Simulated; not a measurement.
Molecular dynamics, with input and output: C3H8Cl3NZr

The run: molecular dynamics of C3H8Cl3NZr. Method and program: RKS PBE/def2-SVP.

The geometry comes from this level: PBE0-D4/def2-TZVP. Figures and captions count atoms from 1; the log counts them from 0 in places.

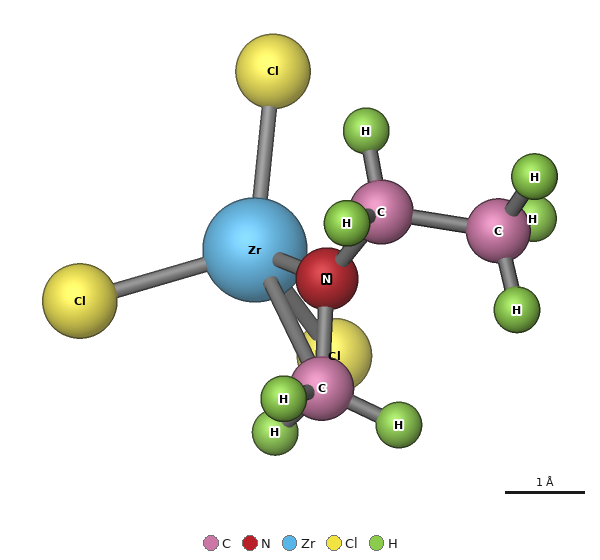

**Figure 1.** The input geometry (ball-and-stick view, seen at a tilt). Sticks mark near contacts.

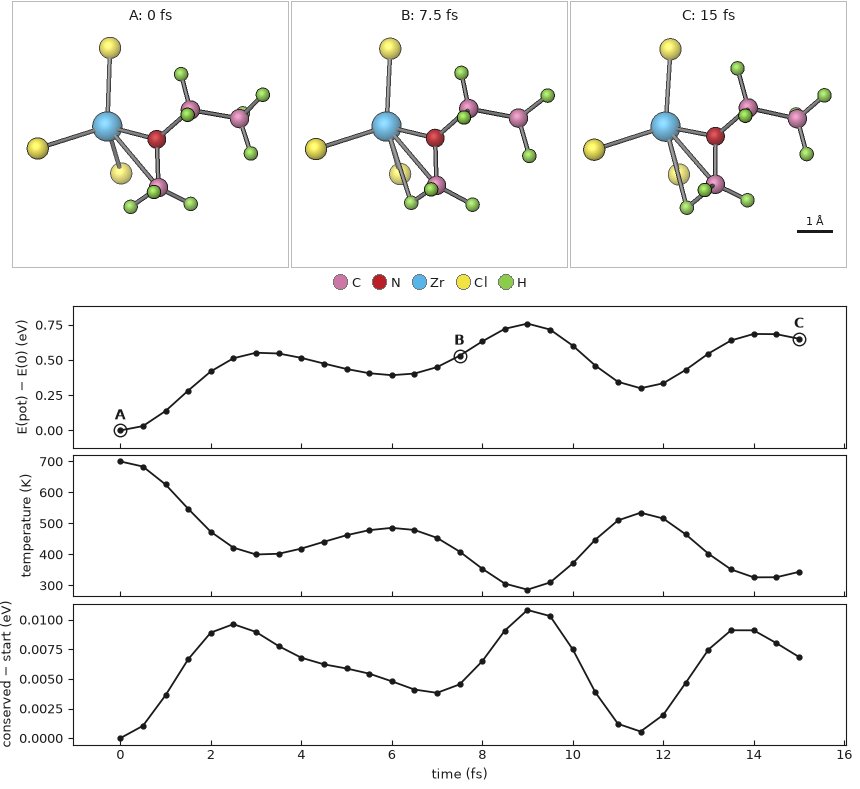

**Figure 2.** Frames of the molecular dynamics (ball-and-stick, seen at a tilt) above the curves, on which the letters mark them. The trajectory kept here has 31 frames over 15 fs. The temperature starts at 700 K, ranges from 286 to 700 K and averages 391 K over the second half. The potential energy ends 0.652 eV above its first value. The conserved quantity stays within 0.011 eV. After an unweighted best fit of the last frame on the first, the root-mean-square displacement is 0.13 Å, and H10 has moved furthest (0.21 Å).

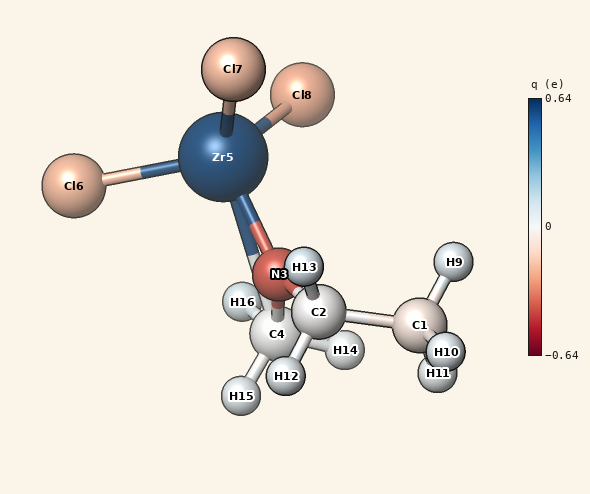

**Figure 3.** Mulliken charges, as the colour of each atom (ball-and-stick view, seen at a tilt; atoms are numbered from 1 in the order of the input). By element: C −0.06 to +0.02, N −0.41, Zr +0.60, Cl −0.27 to −0.19 and H +0.04 to +0.13 e.

The input and output of the run follow.

### The input
```yaml
crystal:
  periodic: [false, false, false]
  atoms:
    - {symbol: C, position_ang: [1.890584, -0.940290, 0.099829]}
    - {symbol: C, position_ang: [0.982184, 0.080243, 0.765366]}
    - {symbol: N, position_ang: [-0.320296, 0.198456, 0.137205]}
    - {symbol: C, position_ang: [-1.201217, -0.941445, 0.300444]}
    - {symbol: Zr, position_ang: [-1.171732, 1.648750, -0.899333]}
    - {symbol: Cl, position_ang: [-3.105663, 2.284011, 0.282187]}
    - {symbol: Cl, position_ang: [0.385871, 3.386555, -1.099399]}
    - {symbol: Cl, position_ang: [-1.781335, 0.731252, -2.978745]}
    - {symbol: H, position_ang: [2.052436, -0.686208, -0.949850]}
    - {symbol: H, position_ang: [2.860606, -0.959303, 0.601268]}
    - {symbol: H, position_ang: [1.475082, -1.948579, 0.147585]}
    - {symbol: H, position_ang: [0.841135, -0.178058, 1.824275]}
    - {symbol: H, position_ang: [1.461883, 1.062285, 0.743730]}
    - {symbol: H, position_ang: [-0.810875, -1.839554, -0.188974]}
    - {symbol: H, position_ang: [-1.374287, -1.155110, 1.362092]}
    - {symbol: H, position_ang: [-2.184367, -0.743016, -0.147660]}
basis:
  gaussian: {orbitals: def2-SVP}
hamiltonian: {xc: {name: PBE}}
md: {timestep: 0.5 fs, n_steps: 30, ensemble: nve, temperature: 700, initial_velocities: maxwell_boltzmann, seed: 787}
```

Launched with:
```bash
dft run in.yaml --threads 5 --pin off --events-out ev --progress --plain --max-ram 66560MiB --backend cuda --devices 0, --max-vram 37GiB
```

### The program's output
```
Functional definition: PBE
  name "PBE"
  cite "Perdew, Burke & Ernzerhof, Phys. Rev. Lett. 77, 3865 (1996) doi:10.1103/PhysRevLett.77.3865"
  parent pbe
  parameter kappa = 0.804
  parameter beta = 0.06672455060314922
  exchange = pbe_x(kappa = kappa, mu = beta*pi^2/3)
  correlation = pbe_c(beta = beta)
1973 factors; their error is unknown
mean field evaluation 1: about -43536.7011 eV, gradient 7.6e1 eV
mean field evaluation 2: about -43403.3558 eV, gradient 2.4e2 eV
mean field evaluation 4: about -43547.2899 eV, gradient 4.0e1 eV
mean field evaluation 8: about -43551.2352 eV, gradient 2.8e-1 eV
mean field evaluation 16: about -43551.1396 eV, gradient 1.4e-3 eV
mean field -43551.13958908 eV, -1600.4748598759 hartree, gradient 3.4e-5 eV, S^2 0.000000; 0 other end points of the search recorded, 0 dependent functions left out
the calculation of the forces begins
reference -43551.13967659 eV, -1600.4748630920 hartree; 48, 48 occupied and 133, 133 virtual orbitals, 1973 factors
md step     0: t =     0.00 fs  T =   700.0 K  F+E_penalty+E_count = -43551.13958908 eV  E_kin = 1.266748 eV  conserved = -43549.87284109 eV  (33 SCF iters)
these checks for a lower state are left out or cut short: starts, cluster_reference, orbital_swaps, neighbouring_geometries, increment
1973 factors; their error is unknown
mean field -43551.10876946 eV, -1600.4737272760 hartree, gradient 1.8e-5 eV, S^2 0.000000; 0 other end points of the search recorded, 0 dependent functions left out
the calculation of the forces begins
reference -43551.10885709 eV, -1600.4737304962 hartree; 48, 48 occupied and 133, 133 virtual orbitals, 1973 factors
md step     1: t =     0.50 fs  T =   683.5 K  F+E_penalty+E_count = -43551.10876946 eV  E_kin = 1.236970 eV  conserved = -43549.87179996 eV  (34 SCF iters)
[... from here on the SCF iterations and repeated set-up lines of each step are left out, up to the last step ...]
md step     2: t =     1.00 fs  T =   625.7 K  F+E_penalty+E_count = -43551.00155608 eV  E_kin = 1.132338 eV  conserved = -43549.86921851 eV  (34 SCF iters)
md step     3: t =     1.50 fs  T =   547.3 K  F+E_penalty+E_count = -43550.85668200 eV  E_kin = 0.990501 eV  conserved = -43549.86618139 eV  (34 SCF iters)
md step     4: t =     2.00 fs  T =   473.2 K  F+E_penalty+E_count = -43550.72023094 eV  E_kin = 0.856306 eV  conserved = -43549.86392488 eV  (34 SCF iters)
md step     5: t =     2.50 fs  T =   421.9 K  F+E_penalty+E_count = -43550.62673947 eV  E_kin = 0.763525 eV  conserved = -43549.86321442 eV  (34 SCF iters)
md step     6: t =     3.00 fs  T =   399.9 K  F+E_penalty+E_count = -43550.58754042 eV  E_kin = 0.723667 eV  conserved = -43549.86387300 eV  (34 SCF iters)
md step     7: t =     3.50 fs  T =   402.2 K  F+E_penalty+E_count = -43550.59290305 eV  E_kin = 0.727839 eV  conserved = -43549.86506416 eV  (34 SCF iters)
md step     8: t =     4.00 fs  T =   418.9 K  F+E_penalty+E_count = -43550.62402488 eV  E_kin = 0.757979 eV  conserved = -43549.86604575 eV  (34 SCF iters)
md step     9: t =     4.50 fs  T =   440.8 K  F+E_penalty+E_count = -43550.66425161 eV  E_kin = 0.797645 eV  conserved = -43549.86660694 eV  (34 SCF iters)
md step    10: t =     5.00 fs  T =   462.0 K  F+E_penalty+E_count = -43550.70292839 eV  E_kin = 0.835972 eV  conserved = -43549.86695603 eV  (34 SCF iters)
md step    11: t =     5.50 fs  T =   478.3 K  F+E_penalty+E_count = -43550.73300176 eV  E_kin = 0.865611 eV  conserved = -43549.86739034 eV  (34 SCF iters)
md step    12: t =     6.00 fs  T =   485.7 K  F+E_penalty+E_count = -43550.74703536 eV  E_kin = 0.878997 eV  conserved = -43549.86803840 eV  (34 SCF iters)
md step    13: t =     6.50 fs  T =   479.0 K  F+E_penalty+E_count = -43550.73558670 eV  E_kin = 0.866853 eV  conserved = -43549.86873389 eV  (34 SCF iters)
md step    14: t =     7.00 fs  T =   453.6 K  F+E_penalty+E_count = -43550.68991434 eV  E_kin = 0.820901 eV  conserved = -43549.86901343 eV  (34 SCF iters)
md step    15: t =     7.50 fs  T =   409.2 K  F+E_penalty+E_count = -43550.60889396 eV  E_kin = 0.740594 eV  conserved = -43549.86830042 eV  (34 SCF iters)
md step    16: t =     8.00 fs  T =   354.1 K  F+E_penalty+E_count = -43550.50708958 eV  E_kin = 0.640745 eV  conserved = -43549.86634447 eV  (34 SCF iters)
md step    17: t =     8.50 fs  T =   305.9 K  F+E_penalty+E_count = -43550.41731798 eV  E_kin = 0.553565 eV  conserved = -43549.86375289 eV  (34 SCF iters)
md step    18: t =     9.00 fs  T =   286.5 K  F+E_penalty+E_count = -43550.38043061 eV  E_kin = 0.518416 eV  conserved = -43549.86201480 eV  (34 SCF iters)
md step    19: t =     9.50 fs  T =   309.7 K  F+E_penalty+E_count = -43550.42293141 eV  E_kin = 0.560399 eV  conserved = -43549.86253200 eV  (33 SCF iters)
md step    20: t =    10.00 fs  T =   371.0 K  F+E_penalty+E_count = -43550.53677380 eV  E_kin = 0.671435 eV  conserved = -43549.86533847 eV  (34 SCF iters)
md step    21: t =    10.50 fs  T =   447.7 K  F+E_penalty+E_count = -43550.67916828 eV  E_kin = 0.810198 eV  conserved = -43549.86897029 eV  (34 SCF iters)
md step    22: t =    11.00 fs  T =   509.8 K  F+E_penalty+E_count = -43550.79416856 eV  E_kin = 0.922539 eV  conserved = -43549.87163000 eV  (34 SCF iters)
md step    23: t =    11.50 fs  T =   534.7 K  F+E_penalty+E_count = -43550.83980343 eV  E_kin = 0.967524 eV  conserved = -43549.87227940 eV  (34 SCF iters)
md step    24: t =    12.00 fs  T =   516.0 K  F+E_penalty+E_count = -43550.80458775 eV  E_kin = 0.933712 eV  conserved = -43549.87087532 eV  (34 SCF iters)
md step    25: t =    12.50 fs  T =   464.5 K  F+E_penalty+E_count = -43550.70880502 eV  E_kin = 0.840651 eV  conserved = -43549.86815439 eV  (34 SCF iters)
md step    26: t =    13.00 fs  T =   402.2 K  F+E_penalty+E_count = -43550.59323365 eV  E_kin = 0.727873 eV  conserved = -43549.86536022 eV  (34 SCF iters)
md step    27: t =    13.50 fs  T =   351.6 K  F+E_penalty+E_count = -43550.50002464 eV  E_kin = 0.636296 eV  conserved = -43549.86372894 eV  (34 SCF iters)
md step    28: t =    14.00 fs  T =   326.2 K  F+E_penalty+E_count = -43550.45403723 eV  E_kin = 0.590303 eV  conserved = -43549.86373419 eV  (34 SCF iters)
md step    29: t =    14.50 fs  T =   326.4 K  F+E_penalty+E_count = -43550.45553503 eV  E_kin = 0.590724 eV  conserved = -43549.86481060 eV  (34 SCF iters)
these checks for a lower state are left out or cut short: starts, cluster_reference, orbital_swaps, neighbouring_geometries, increment
1973 factors; their error is unknown
mean field -43550.48799265 eV, -1600.4509141490 hartree, gradient 1.7e-5 eV, S^2 0.000000; 0 other end points of the search recorded, 0 dependent functions left out
the calculation of the forces begins
reference -43550.48808145 eV, -1600.4509174122 hartree; 48, 48 occupied and 133, 133 virtual orbitals, 1973 factors
1973 factors; their error is unknown
mean field evaluation 256: about -43550.4880 eV, gradient 2.6e-5 eV
mean field -43550.48799265 eV, -1600.4509141490 hartree, gradient 2.6e-5 eV, S^2 0.000000; 1 other end points of the search recorded, 0 dependent functions left out
the calculation of the forces begins
reference -43550.48808145 eV, -1600.4509174122 hartree; 48, 48 occupied and 133, 133 virtual orbitals, 1973 factors
md step    30: t =    15.00 fs  T =   343.7 K  F+E_penalty+E_count = -43550.48799265 eV  E_kin = 0.622013 eV  conserved = -43549.86597975 eV  (33 SCF iters)
Total energy: -43550.48808145 eV, -1600.4509174122 hartree
Atom 0 at     1.886550    -0.918292     0.034895 Å, force     0.043275     1.207245    -0.310316 eV/Å
Atom 1 at     1.023410     0.132039     0.792470 Å, force     1.466885     0.636668     1.952463 eV/Å
Atom 2 at    -0.244053     0.257991     0.145394 Å, force    -0.310344    -0.363971     0.647151 eV/Å
Atom 3 at    -1.160538    -0.843876     0.326904 Å, force    -3.286965     1.184829     0.148720 eV/Å
Atom 4 at    -1.167557     1.633599    -0.849349 Å, force    -1.592020     0.327739    -2.260038 eV/Å
Atom 5 at    -3.161829     2.295338     0.264515 Å, force     0.086254    -0.015546     0.111041 eV/Å
Atom 6 at     0.410356     3.311806    -1.090222 Å, force     0.393226     0.504857    -0.006412 eV/Å
Atom 7 at    -1.812317     0.736420    -3.096507 Å, force     0.367355     0.391944     1.165279 eV/Å
Atom 8 at     1.929410    -0.593391    -1.044802 Å, force    -0.070611    -0.376116     0.493370 eV/Å
Atom 9 at     2.932338    -0.988603     0.376266 Å, force     0.088202     0.035813     0.309844 eV/Å
Atom 10 at     1.420954    -1.905182     0.122495 Å, force    -0.061304    -0.413572    -0.138133 eV/Å
Atom 11 at     0.823859    -0.198985     1.923814 Å, force     0.506605     0.489019    -1.722820 eV/Å
Atom 12 at     1.541241     1.209976     0.868503 Å, force    -0.826277    -2.026309    -0.280938 eV/Å
Atom 13 at    -0.762108    -1.750954    -0.054671 Å, force     0.528806    -1.579718    -0.599537 eV/Å
Atom 14 at    -1.487489    -0.971111     1.407397 Å, force     0.328826     0.028996    -0.546131 eV/Å
Atom 15 at    -2.237985    -0.698665    -0.267965 Å, force     2.338086    -0.031879     1.036458 eV/Å
Dipole moment:     0.471451    -0.581645     0.594304 e Å
```

### Trajectory as extended XYZ (Å, eV, eV/Å), 6 of the 31 frames kept, from step=0 to step=30
```
16
Properties=species:S:1:pos:R:3:forces:R:3 step=0 time_fs=0.0 energy=-43551.13959 temperature=700.0
C     1.8906   -0.9403    0.0998   -0.0890   0.1729   0.1545
C     0.9822    0.0802    0.7654   -0.0235  -0.1574  -0.2725
N    -0.3203    0.1985    0.1372    0.0565  -0.1089   0.1373
C    -1.2012   -0.9414    0.3004    0.1031   0.2560  -0.0625
Zr   -1.1717    1.6487   -0.8993   -0.1340   0.2952  -0.2003
Cl   -3.1057    2.2840    0.2822   -0.2510   0.0785   0.1596
Cl    0.3859    3.3866   -1.0994    0.2065   0.2249  -0.0195
Cl   -1.7813    0.7313   -2.9787   -0.0818  -0.1237  -0.2734
H     2.0524   -0.6862   -0.9498    0.1039   0.1145  -0.5445
H     2.8606   -0.9593    0.6013    0.5027  -0.0369   0.2350
H     1.4751   -1.9486    0.1476   -0.1869  -0.5351   0.0114
H     0.8411   -0.1781    1.8243   -0.0525  -0.1095   0.5561
H     1.4619    1.0623    0.7437    0.2477   0.5146   0.0150
H    -0.8109   -1.8396   -0.1890    0.1776  -0.5090  -0.2400
H    -1.3743   -1.1551    1.3621   -0.1130  -0.1505   0.5495
H    -2.1844   -0.7430   -0.1477   -0.4664   0.0743  -0.2057
16
Properties=species:S:1:pos:R:3:forces:R:3 step=6 time_fs=3.0 energy=-43550.58754 temperature=399.9
C     1.8962   -0.9344    0.0982   -0.4781   0.8166  -1.4081
C     0.9838    0.0920    0.7597    0.8107   1.3435   1.9731
N    -0.3227    0.2196    0.1294    1.2636  -0.6528   0.6307
C    -1.1780   -0.9221    0.3095   -3.5161   2.5501   0.3734
Zr   -1.1687    1.6441   -0.8863   -0.8013   0.6271  -1.0294
Cl   -3.1163    2.2861    0.2779   -0.1836   0.0764   0.1543
Cl    0.3892    3.3698   -1.0975    0.2770   0.3231  -0.0240
Cl   -1.7882    0.7316   -3.0044    0.0479   0.0436   0.1097
H     1.9750   -0.6796   -0.9989    0.2368   0.0019   0.5457
H     2.8909   -1.0136    0.5241    0.6383   0.1797   0.3969
H     1.4671   -1.9214    0.0958   -0.4853  -1.0922   0.2276
H     0.7610   -0.2053    1.8891    0.6091   0.5219  -1.5388
H     1.5470    1.1491    0.7760   -1.1780  -1.8186   0.0183
H    -0.8274   -1.7902   -0.1378    1.0194  -2.3463  -1.3247
H    -1.3540   -1.1292    1.4103   -0.2357   0.1746  -0.5791
H    -2.2404   -0.6671   -0.2697    1.9753  -0.7489   1.4744
16
Properties=species:S:1:pos:R:3:forces:R:3 step=12 time_fs=6.0 energy=-43550.74704 temperature=485.7
C     1.8988   -0.9246    0.0878   -0.1878  -1.1756  -0.9311
C     0.9907    0.1119    0.7666    0.4564  -0.0053   1.2812
N    -0.3176    0.2368    0.1253    1.8381  -0.9438   0.9149
C    -1.1764   -0.8892    0.3192   -0.9770  -1.5001  -1.3086
Zr   -1.1664    1.6401   -0.8743   -1.2851   0.9928  -1.7567
Cl   -3.1274    2.2883    0.2740   -0.1171   0.0433   0.1516
Cl    0.3931    3.3537   -1.0957    0.3388   0.3865  -0.0125
Cl   -1.7950    0.7320   -3.0299    0.1559   0.1546   0.4781
H     1.9184   -0.6715   -1.0104    0.4054   0.0538   0.4691
H     2.9617   -1.0519    0.4757   -0.9735   0.4166  -0.1369
H     1.4275   -1.9673    0.0634    0.4182   0.8517   0.3665
H     0.7289   -0.1935    1.8420    0.6533   0.2976  -0.6566
H     1.5439    1.1032    0.8093   -0.6331  -0.5635  -0.0583
H    -0.7777   -1.8900   -0.1724   -0.5301   1.5111   0.6986
H    -1.3537   -1.0911    1.4178   -0.2760   0.1233  -0.5598
H    -2.1492   -0.6497   -0.2778    0.7136  -0.6430   1.0606
16
Properties=species:S:1:pos:R:3:forces:R:3 step=18 time_fs=9.0 energy=-43550.38043 temperature=286.5
C     1.8996   -0.9218    0.0710   -0.5527  -1.0092   0.1394
C     1.0003    0.1303    0.7808   -0.4433  -2.7735  -1.7946
N    -0.3015    0.2485    0.1268    1.6665  -0.8162   0.8801
C    -1.1801   -0.8653    0.3220    3.4695  -2.7086   0.2092
Zr   -1.1654    1.6370   -0.8639   -1.4920   1.1040  -2.1948
Cl   -3.1388    2.2907    0.2705   -0.0566  -0.0018   0.1508
Cl    0.3979    3.3387   -1.0938    0.3791   0.4313   0.0000
Cl   -1.8014    0.7329   -3.0542    0.2408   0.2322   0.7842
H     1.8953   -0.6574   -0.9895    0.3908   0.2476  -0.5771
H     2.9634   -1.0564    0.4212   -0.7064   0.3861   0.0505
H     1.4166   -1.9559    0.0612    0.4240   0.7982   0.3255
H     0.7465   -0.1630    1.7580   -0.0371  -0.6832   2.3132
H     1.5004    1.0318    0.8387    1.2363   2.7510  -0.0315
H    -0.7621   -1.8885   -0.1615   -0.6393   1.7956   0.9116
H    -1.3773   -1.0439    1.3849   -0.3313  -0.1218   0.4581
H    -2.0265   -0.6792   -0.2165   -3.5484   0.3681  -1.6247
16
Properties=species:S:1:pos:R:3:forces:R:3 step=24 time_fs=12.0 energy=-43550.80459 temperature=516.0
C     1.8963   -0.9246    0.0541   -1.0351   1.5608  -0.3750
C     1.0087    0.1331    0.7862    0.9939  -0.3262   0.2351
N    -0.2754    0.2551    0.1337    0.8712  -0.5913   0.7839
C    -1.1664   -0.8576    0.3239   -1.4811   1.1316   0.0041
Zr   -1.1657    1.6350   -0.8555   -1.6057   0.7649  -2.3005
Cl   -3.1503    2.2930    0.2673    0.0090  -0.0094   0.1376
Cl    0.4037    3.3246   -1.0920    0.3992   0.4846  -0.0059
Cl   -1.8073    0.7343   -3.0765    0.3091   0.3167   0.9910
H     1.9045   -0.6255   -1.0069    0.1868   0.0158  -0.2750
H     2.9167   -1.0293    0.3747    0.9905   0.1421   0.6516
H     1.4346   -1.8915    0.0859   -0.5050  -1.1805   0.1431
H     0.7719   -0.1764    1.8265    0.3525  -0.0774   0.2521
H     1.5285    1.1318    0.8629   -0.3234  -0.5011  -0.2348
H    -0.7907   -1.7583   -0.0845    0.7884  -1.6849  -0.6757
H    -1.4278   -1.0047    1.3831   -0.1340  -0.0665   0.3839
H    -2.1275   -0.6921   -0.2458    0.1835   0.0207   0.2844
16
Properties=species:S:1:pos:R:3:forces:R:3 step=30 time_fs=15.0 energy=-43550.48799 temperature=343.7
C     1.8865   -0.9183    0.0349    0.0433   1.2072  -0.3103
C     1.0234    0.1320    0.7925    1.4669   0.6367   1.9525
N    -0.2441    0.2580    0.1454   -0.3103  -0.3640   0.6472
C    -1.1605   -0.8439    0.3269   -3.2870   1.1848   0.1487
Zr   -1.1676    1.6336   -0.8493   -1.5920   0.3277  -2.2600
Cl   -3.1618    2.2953    0.2645    0.0863  -0.0155   0.1110
Cl    0.4104    3.3118   -1.0902    0.3932   0.5049  -0.0064
Cl   -1.8123    0.7364   -3.0965    0.3674   0.3919   1.1653
H     1.9294   -0.5934   -1.0448   -0.0706  -0.3761   0.4934
H     2.9323   -0.9886    0.3763    0.0882   0.0358   0.3098
H     1.4210   -1.9052    0.1225   -0.0613  -0.4136  -0.1381
H     0.8239   -0.1990    1.9238    0.5066   0.4890  -1.7228
H     1.5412    1.2100    0.8685   -0.8263  -2.0263  -0.2809
H    -0.7621   -1.7510   -0.0547    0.5288  -1.5797  -0.5995
H    -1.4875   -0.9711    1.4074    0.3288   0.0290  -0.5461
H    -2.2380   -0.6987   -0.2680    2.3381  -0.0319   1.0365
```

### Results in brief

- outcome: finished
- mean temperature over the second half: 391 K
- trajectory: 30 steps, 15 fs
- ensemble: nve
- temperature in the input: 700 K
- time step: 0.5 fs
- potential energy (last step): −43550.4881 eV
- SCF solution under orbital rotations (last step): stable
- largest force (length of the vector) (last step): 3.497 eV/Å
- dipole moment (last step): 4.59 D
- hardware: 5 CPU threads, shared host
- wall time: 44 s (CPU time 61 s)
- peak memory: 0.85 GiB

So short a trajectory is not equilibrated.

Hardware: one NVIDIA H100 GPU, with 5 threads of AMD EPYC 7R13. The machine and GPU were shared, and the program was a development build.
